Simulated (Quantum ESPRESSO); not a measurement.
## Energy-loss spectra of MgI2 at finite momentum

What would EELS show for MgI2 at finite q? The cell comes from an older database entry, whose edges can differ from later determinations, mostly by under a per cent.

Program: Quantum ESPRESSO 7.5. Level of theory: DFT, PBE, plane waves with norm-conserving potentials (PseudoDojo), scalar-relativistic, Liouville-Lanczos linear response at finite momentum transfer. Results are calculated unless marked as measured.

The database entry behind the starting cell has ideal inner coordinates that were not refined, so it need not match the best structure at ambient conditions.

## (1) The structure

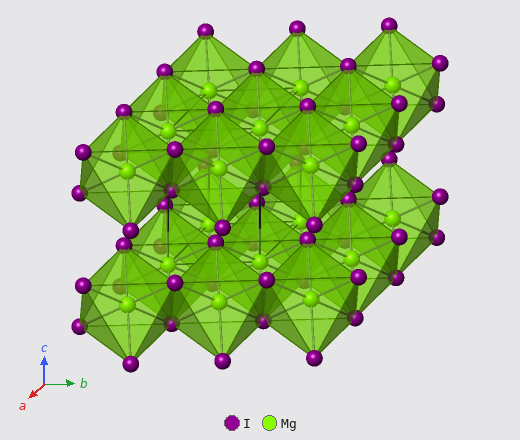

The starting structure, seen from a free direction (iodine purple, magnesium green). 2×2×1 cells are drawn. Some periodic images of atoms are drawn too.

## (2) Ground state

The self-consistent density comes first; it also tells whether there is a gap, which decides the occupations and the need for a Drude term.

This step: DFT, PBE, plane waves with norm-conserving potentials (PseudoDojo), scalar-relativistic, ground state (Quantum ESPRESSO 7.5).

Input file scf.in:

```
&control
  calculation = 'scf'
  prefix = 'x'
  outdir = './tmp'
  pseudo_dir = './'
  verbosity = 'high'
/
&system
  ibrav = 0
  nat = 3
  ntyp = 2
  ecutwfc = 90
  occupations = 'smearing'
  smearing = 'fd'
  degauss = 0.003675
  nbnd = 16
/
&electrons
  conv_thr = 1e-09
  electron_maxstep = 100
/
ATOMIC_SPECIES
  I 1.0 I.upf
  Mg 1.0 Mg.upf
CELL_PARAMETERS angstrom
  4.140000000019 0.000000000000 0.000000000000
  -2.070000000009 3.585345171684 0.000000000000
  0.000000000000 0.000000000000 6.880000000000
ATOMIC_POSITIONS crystal
  I 0.666666666667 0.333333333333 0.750000000000
  I 0.333333333333 0.666666666667 0.250000000000
  Mg 0.000000000000 0.000000000000 0.000000000000
K_POINTS automatic
  6 6 4 0 0 0
```

The run is started by

```console
mpirun -n 4 pw.x -nk 4 -in scf.in
```

What it wrote:

```text
for quantum simulation of materials; please cite

     using ibrav=0 with symmetry is DISCOURAGED, use correct ibrav instead

     G-vector sticks info
     --------------------
     sticks:   dense  smooth     PW     G-vecs:    dense   smooth      PW
     Sum        1519    1519    433                79489    79489   11885

     Using Slab Decomposition

     bravais-lattice index     =            0
     lattice parameter (alat)  =       7.8235  a.u.
[...]
hartree contribution      =      61.66554858 Ry
     xc contribution           =     -31.82288150 Ry
     ewald contribution        =     -82.29208116 Ry

     convergence has been achieved in   8 iterations

     XML data file, charge density, pseudopotentials, collected wavefunctions

                                        0.00s GPU  (     253 calls)

=------------------------------------------------------------------------------=
   JOB DONE.
=------------------------------------------------------------------------------=
[key lines of the parts left out:]
!    total energy              =    -170.77289583 Ry
the Fermi energy is     5.0370 ev
```

Elapsed: 12 s, on 4 MPI ranks of Arm Neoverse V2, shared host; peak memory 0.13 GiB.

Numbers from this step:

* total energy: -170.8 Ry
* gap on the k-mesh: 3.489 eV
* direct gap on the mesh: 3.631 eV

There is a gap, 3.49 eV on this mesh (points off the mesh can give less).

## (3) Ground state with the final occupations

The ground state once more, with the occupations that the first run showed to fit.

Changes to scf.in since step 2:

```diff
@@ -12,6 +12,3 @@
   ecutwfc = 90
-  occupations = 'smearing'
-  smearing = 'fd'
-  degauss = 0.003675
-  nbnd = 16
+  occupations = 'fixed'
 /
```

The run is started by

```console
mpirun -n 4 pw.x -nk 4 -in scf.in
```

What it wrote:

```text
[banner, memory and clock lines left out]

     using ibrav=0 with symmetry is DISCOURAGED, use correct ibrav instead

     G-vector sticks info

     bravais-lattice index     =            0
     lattice parameter (alat)  =       7.8235  a.u.
     unit-cell volume          =     689.1541 (a.u.)^3
     number of atoms/cell      =            3
     number of atomic types    =            2
     number of electrons       =        24.00
     number of Kohn-Sham states=           12
[...]
!    total energy              =    -170.77289583 Ry
     estimated scf accuracy    <          9.0E-10 Ry

     The total energy is the sum of the following terms:
     one-electron contribution =    -118.32359298 Ry
     hartree contribution      =      61.66564971 Ry
     xc contribution           =     -31.82287140 Ry
     ewald contribution        =     -82.29208116 Ry

     convergence has been achieved in   9 iterations

     XML data file, charge density, pseudopotentials, collected wavefunctions

                                        0.00s GPU  (     233 calls)
```

The job ended after 11 s (4 MPI ranks; peak memory 0.12 GiB; 42 s of CPU time).

## (4) Loss function, TDDFT

The inverse dielectric function at finite momentum is what electrons and inelastic X-rays measure.

This step: DFT, PBE, plane waves with norm-conserving potentials (PseudoDojo), scalar-relativistic, Liouville-Lanczos linear response at finite momentum transfer (Quantum ESPRESSO 7.5).

Input file eels.in:

```
&lr_input
  prefix = 'x'
  outdir = './tmp'
  restart = .false.
/
&lr_control
  calculator = 'lanczos'
  itermax = 300
  q1 = 0.19767
  q2 = 0.0
  q3 = 0.0
  approximation = 'TDDFT'
  pseudo_hermitian = .true.
/
```

Input file spectrum.in:

```
&lr_input
  prefix = 'x'
  outdir = './tmp'
  eels = .true.
  itermax0 = 300
  itermax = 20000
  extrapolation = 'osc'
  epsil = 0.02205
  units = 1
  start = 0.0
  end = 40
  increment = 0.08
/
```

The run is started by

```console
mpirun -n 4 turbo_eels.x -nk 4 -in eels.in
turbo_spectrum.x -in spectrum.in
```

What it wrote:

```text
[banner, memory and clock lines left out]

     IMPORTANT: XC functional enforced from input :
     Exchange-correlation= PBE
                           (   1   4   3   4   0   0   0)
     Any further DFT definition will be discarded

     G-vector sticks info

     I. Timrov, N. Vast, R. Gebauer, and S. Baroni,
     Electron energy loss and inelastic x-ray scattering cross sections
     from time-dependent density-functional perturbation theory
     Phys. Rev. B 88, 064301 (2013); ibid. 91, 139901 (2015).

     I. Timrov, N. Vast, R. Gebauer, and S. Baroni,
     to time-dependent density-functional perturbation theory
     Comp. Phys. Commun. 196, 460 (2015).

     O. Motornyi, N. Vast, I. Timrov, O. Baseggio, S. Baroni, and A. Dal Corso
     Electron energy loss spectroscopy of bulk gold with ultrasoft
     pseudopotentials and the Liouville-Lanczos method
     Phys. Rev. B  102, 035156 (2020).

     Using the TDDFT approximation

     Transferred momentum: q = (   0.19767   0.00000   0.00000  ) in units 2*pi/a

     G-vector sticks info

     bravais-lattice index     =            0
     lattice parameter (alat)  =       7.8235  a.u.
     unit-cell volume          =     689.1541 (a.u.)^3
     number of atoms/cell      =            3
     number of atomic types    =            2
     number of electrons       =        24.00
     number of Kohn-Sham states=           12
     kinetic-energy cutoff     =      90.0000  Ry
     charge density cutoff     =     360.0000  Ry
     Exchange-correlation= PBE
                           (   1   4   3   4   0   0   0)

     celldm(1)=   7.823466  celldm(2)=   0.000000  celldm(3)=   0.000000
     celldm(4)=   0.000000  celldm(5)=   0.000000  celldm(6)=   0.000000

     crystal axes: (cart. coord. in units of alat)
               a(1) = (   1.000000   0.000000   0.000000 )
               a(2) = (  -0.500000   0.866025   0.000000 )
               a(3) = (   0.000000   0.000000   1.661836 )

     reciprocal axes: (cart. coord. in units 2 pi/alat)
               b(1) = (  1.000000  0.577350 -0.000000 )
               b(2) = (  0.000000  1.154701  0.000000 )
               b(3) = (  0.000000 -0.000000  0.601744 )

     ./I.upf
     Pseudo is Norm-conserving + core correction, Zval =  7.0
     Generated using ONCVPSP code by D. R. Hamann
     Using radial grid of 1196 points,  6 beta functions with:
                l(1) =   0
                l(2) =   0
                l(3) =   1
                l(4) =   1
                l(5) =   2
                l(6) =   2

     ./Mg.upf
     Pseudo is Norm-conserving, Zval = 10.0
     Generated using ONCVPSP code by D. R. Hamann
     Using radial grid of 1510 points,  4 beta functions with:
                l(1) =   0
                l(2) =   0
                l(3) =   1
                l(4) =   1

     atomic species   valence    mass     pseudopotential
     I                 7.00     1.00000     I ( 1.00)
     Mg               10.00     1.00000     Mg( 1.00)

     12 Sym. Ops., with inversion, found

   Cartesian axes

     site n.     atom                  positions (alat units)
         1        I      tau(   1) = (   0.5000000   0.2886751   1.2463768  )
         2        I      tau(   2) = (  -0.0000000   0.5773503   0.4154589  )
         3        Mg     tau(   3) = (   0.0000000   0.0000000   0.0000000  )

     number of k points=   156

     Number of k-points >= 100: set verbosity='high' to print them.

     Dense  grid:    79489 G-vectors     FFT dimensions: (  48,  48,  80)

     The potential is recalculated from file :

     Starting wfcs are   13 atomic wfcs

     Band Structure Calculation
     Davidson diagonalization with overlap

     ethr =  1.00E-11,  avg # of iterations = 12.2

     End of band structure calculation

     Number of k-points >= 100: set verbosity='high' to print the bands.

     highest occupied level (ev):     3.3643

     XML data file, pseudopotentials, collected wavefunctions

     bravais-lattice index     =            0
     lattice parameter (a_0)   =       7.8235  a.u.
     unit-cell volume          =     689.1541 (a.u.)^3
     number of atoms/cell      =            3
     number of atomic types    =            2
     kinetic-energy cut-off    =      90.0000  Ry
     charge density cut-off    =     360.0000  Ry
     Exchange-correlation= PBE
                           (   1   4   3   4   0   0   0)

     celldm(1)=    7.82347  celldm(2)=    0.00000  celldm(3)=    0.00000
     celldm(4)=    0.00000  celldm(5)=    0.00000  celldm(6)=    0.00000

     crystal axes: (cart. coord. in units of a_0)
               a(1) = (  1.0000  0.0000  0.0000 )
               a(2) = ( -0.5000  0.8660  0.0000 )
               a(3) = (  0.0000  0.0000  1.6618 )

     reciprocal axes: (cart. coord. in units 2 pi/a_0)
               b(1) = (  1.0000  0.5774 -0.0000 )
               b(2) = (  0.0000  1.1547  0.0000 )
               b(3) = (  0.0000 -0.0000  0.6017 )

     Atoms inside the unit cell:

   Cartesian axes

     site n.  atom      mass           positions (a_0 units)
        1     I       1.0000   tau( 1) = (    0.50000    0.28868    1.24638  )
        2     I       1.0000   tau( 2) = (   -0.00000    0.57735    0.41546  )
        3     Mg      1.0000   tau( 3) = (    0.00000    0.00000    0.00000  )

      2 Sym.Ops. (no q -> -q+G )

                                    s                        frac. trans.

      isym =  1     identity

 cryst.   s( 1) = (     1          0          0      )
                  (     0          1          0      )
                  (     0          0          1      )

 cart.    s( 1) = (  1.0000000  0.0000000  0.0000000 )
                  (  0.0000000  1.0000000  0.0000000 )
                  (  0.0000000  0.0000000  1.0000000 )

 cryst.   s( 2) = (     1          0          0      )
                  (    -1         -1          0      )
                  (     0          0         -1      )

 cart.    s( 2) = (  1.0000000 -0.0000000  0.0000000 )
                  (  0.0000000 -1.0000000  0.0000000 )
                  (  0.0000000  0.0000000 -1.0000000 )

     G cutoff =  558.1375  (  79489 G-vectors)     FFT grid: ( 48, 48, 80)
     number of k points=   156
                       cart. coord. in units 2pi/a_0
        k(    1) = (   0.0000000   0.0000000   0.0000000), wk =   0.0138889
        k(    2) = (   0.1976700   0.0000000   0.0000000), wk =   0.0000000
        k(    3) = (   0.0000000   0.0000000   0.1504360), wk =   0.0277778
        k(    4) = (   0.1976700   0.0000000   0.1504360), wk =   0.0000000
        k(    5) = (   0.0000000   0.0000000  -0.3008721), wk =   0.0138889
        k(    6) = (   0.1976700   0.0000000  -0.3008721), wk =   0.0000000
        k(    7) = (   0.0000000   0.1924501   0.0000000), wk =   0.0277778
        k(    8) = (   0.1976700   0.1924501   0.0000000), wk =   0.0000000
        k(    9) = (   0.0000000   0.1924501   0.1504360), wk =   0.0277778
        k(   10) = (   0.1976700   0.1924501   0.1504360), wk =   0.0000000
        k(   11) = (   0.0000000   0.1924501  -0.3008721), wk =   0.0277778
        k(   12) = (   0.1976700   0.1924501  -0.3008721), wk =   0.0000000
        k(   13) = (   0.0000000   0.3849002   0.0000000), wk =   0.0277778
        k(   14) = (   0.1976700   0.3849002   0.0000000), wk =   0.0000000
        k(   15) = (   0.0000000   0.3849002   0.1504360), wk =   0.0277778
        k(   16) = (   0.1976700   0.3849002   0.1504360), wk =   0.0000000
[...]
k(  149) = (  -0.3333333   0.3849002   0.3008721), wk =   0.0277778
        k(  150) = (  -0.1356633   0.3849002   0.3008721), wk =   0.0000000
        k(  151) = (  -0.3333333  -0.5773503   0.0000000), wk =   0.0138889
        k(  152) = (  -0.1356633  -0.5773503   0.0000000), wk =   0.0000000
        k(  153) = (  -0.3333333  -0.5773503  -0.1504360), wk =   0.0277778
        k(  154) = (  -0.1356633  -0.5773503  -0.1504360), wk =   0.0000000
        k(  155) = (  -0.3333333  -0.5773503   0.3008721), wk =   0.0138889
        k(  156) = (  -0.1356633  -0.5773503   0.3008721), wk =   0.0000000

     ./I.upf
     Pseudo is Norm-conserving + core correction, Zval =  7.0
     Generated using ONCVPSP code by D. R. Hamann
     Using radial grid of 1196 points,  6 beta functions with:
                l(1) =   0
                l(2) =   0
                l(3) =   1
                l(4) =   1
                l(5) =   2
                l(6) =   2

     ./Mg.upf
     Pseudo is Norm-conserving, Zval = 10.0
     Generated using ONCVPSP code by D. R. Hamann
     Using radial grid of 1510 points,  4 beta functions with:
                l(1) =   0
                l(2) =   0
                l(3) =   1
                l(4) =   1

     LANCZOS LINEAR-RESPONSE SPECTRUM CALCULATION

     Using the pseudo-Hermitian Lanczos algorithm

     Number of Lanczos iterations =    300

     Lanczos iteration:      1
     alpha(00000001)=  0.000000
     beta (00000001)=  0.599390
     gamma(00000001)=  0.599390
     z1=       1  0.000000000000000E+00  0.000000000000000E+00

     Lanczos iteration:      2
     alpha(00000002)=  0.000000
     beta (00000002)= 11.264653
     gamma(00000002)= 11.264653
     z1=       1  0.532098314462587E-01 -0.170154442647489E-17

     Lanczos iteration:      3
     alpha(00000003)=  0.000000
     beta (00000003)= 29.697544
     gamma(00000003)= 29.697544
     z1=       1  0.000000000000000E+00  0.000000000000000E+00

     Lanczos iteration:      4
     alpha(00000004)=  0.000000
     beta (00000004)= 33.138897
     gamma(00000004)= 33.138897
     z1=       1 -0.476841844625852E-01 -0.513297166334109E-14

     Lanczos iteration:      5
     alpha(00000005)=  0.000000
     beta (00000005)= 48.520408
     gamma(00000005)= 48.520408
     z1=       1  0.000000000000000E+00  0.000000000000000E+00

     Lanczos iteration:      6
     alpha(00000006)=  0.000000
     beta (00000006)= 50.552271
     gamma(00000006)= 50.552271
     z1=       1  0.457675997213090E-01  0.702078159643075E-14

     Lanczos iteration:      7
     alpha(00000007)=  0.000000
     beta (00000007)= 47.503809
     gamma(00000007)= 47.503809
     z1=       1  0.000000000000000E+00  0.000000000000000E+00

     Lanczos iteration:      8
     alpha(00000008)=  0.000000
     beta (00000008)= 41.302144
     gamma(00000008)= 41.302144
     z1=       1 -0.526397690282196E-01 -0.100797058123314E-13

     Lanczos iteration:      9
     alpha(00000009)=  0.000000
     beta (00000009)= 46.427026
     gamma(00000009)= 46.427026
     z1=       1  0.000000000000000E+00  0.000000000000000E+00

     Lanczos iteration:     10
     alpha(00000010)=  0.000000
     beta (00000010)= 47.672616
     gamma(00000010)= 47.672616
     z1=       1  0.512643967463540E-01  0.110565184529970E-13

[... 280 further cycles ...]
     Lanczos iteration:    291
     alpha(00000291)=  0.000000
     beta (00000291)= 47.379791
     gamma(00000291)= 47.379791
     z1=       1  0.000000000000000E+00  0.000000000000000E+00

     Lanczos iteration:    292
     alpha(00000292)=  0.000000
     beta (00000292)= 47.775209
     gamma(00000292)= 47.775209
     z1=       1 -0.797498630808960E-02 -0.228331076027414E-12

     Lanczos iteration:    293
     alpha(00000293)=  0.000000
     beta (00000293)= 47.347093
     gamma(00000293)= 47.347093
     z1=       1  0.000000000000000E+00  0.000000000000000E+00

     Lanczos iteration:    294
     alpha(00000294)=  0.000000
     beta (00000294)= 47.663514
     gamma(00000294)= 47.663514
     z1=       1  0.792204331397416E-02  0.225847416071832E-12

     Lanczos iteration:    295
     alpha(00000295)=  0.000000
     beta (00000295)= 47.331484
     gamma(00000295)= 47.331484
     z1=       1  0.000000000000000E+00  0.000000000000000E+00

     Lanczos iteration:    296
     alpha(00000296)=  0.000000
     beta (00000296)= 47.644278
     gamma(00000296)= 47.644278
     z1=       1 -0.787003349858873E-02 -0.223345534683181E-12

     Lanczos iteration:    297
     alpha(00000297)=  0.000000
     beta (00000297)= 47.380699
     gamma(00000297)= 47.380699
     z1=       1  0.000000000000000E+00  0.000000000000000E+00

     Lanczos iteration:    298
     alpha(00000298)=  0.000000
     beta (00000298)= 47.834183
     gamma(00000298)= 47.834183
     z1=       1  0.779542286358300E-02  0.220160595261837E-12

     Lanczos iteration:    299
     alpha(00000299)=  0.000000
     beta (00000299)= 47.273159
     gamma(00000299)= 47.273159
     z1=       1  0.000000000000000E+00  0.000000000000000E+00

     Lanczos iteration:    300
     alpha(00000300)=  0.000000
     beta (00000300)= 47.835967
     gamma(00000300)= 47.835967
     z1=       1 -0.770370686795143E-02 -0.216441990228176E-12
     End of Lanczos iterations

     Finished linear response calculation...

                                        0.00s GPU  (     150 calls)
                                        0.00s GPU  (    3000 calls)

     US routines

     EELS routines
                                        0.00s GPU  (     150 calls)
```

Wall time 7.7 min (4 MPI ranks); peak memory 0.52 GiB; 31 min of CPU time.

Numbers from this step:

- f-sum rule violated by: 30.52 %
- centre of weight of the strongest loss peak in the window: 16.88 eV

[end of part 1 of 2]

[Machine, clock, banner and «Message from routine» lines are left out of the logs.]

[Logs are printed without paths, hosts, clocks, repeated set-up lines and the standing remarks that a program may print on its own settings, such as how far it seeks lower states.]

[Hosts, paths, dates, database ids (printed as entryN), source tags and the programs' standing remarks are cut or masked in the printed files.]
